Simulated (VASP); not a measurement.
# Ir₂P: density of states

Ir₂P in the cubic space group Fm3̄m, with a = 5.535 Å. Computed with LDA in VASP (8 × 8 × 8 k-points). Zero is the Fermi level.

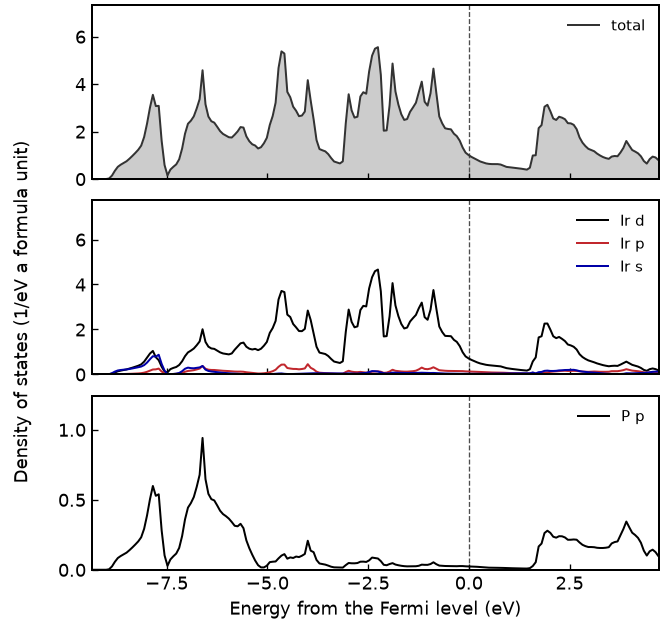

The density of states at the Fermi level is 1.00 per eV and formula unit; within 0.3 eV of it the states are mostly Ir d (about 75 %). The filled states reach without a break from zero down to about −8.9 eV and hold 21 electrons a formula unit; taken together they are mostly Ir d (about 70 %). The run's other 2 electrons a formula unit lie deeper. The curves by orbital and the shares of the total count only what lies inside spheres round the atoms; the rest lies between them. No spin–orbit coupling is included, which for Ir changes the states noticeably.

Cost of the run (VASP, SCF and DOS, LDA, PIr2, 3 atoms, k-mesh 8×8×8, cutoff 400 eV): 7 s of wall time on 4 MPI ranks of Intel Xeon Platinum 8375C at 2.90GHz (Ice Lake), shared host.
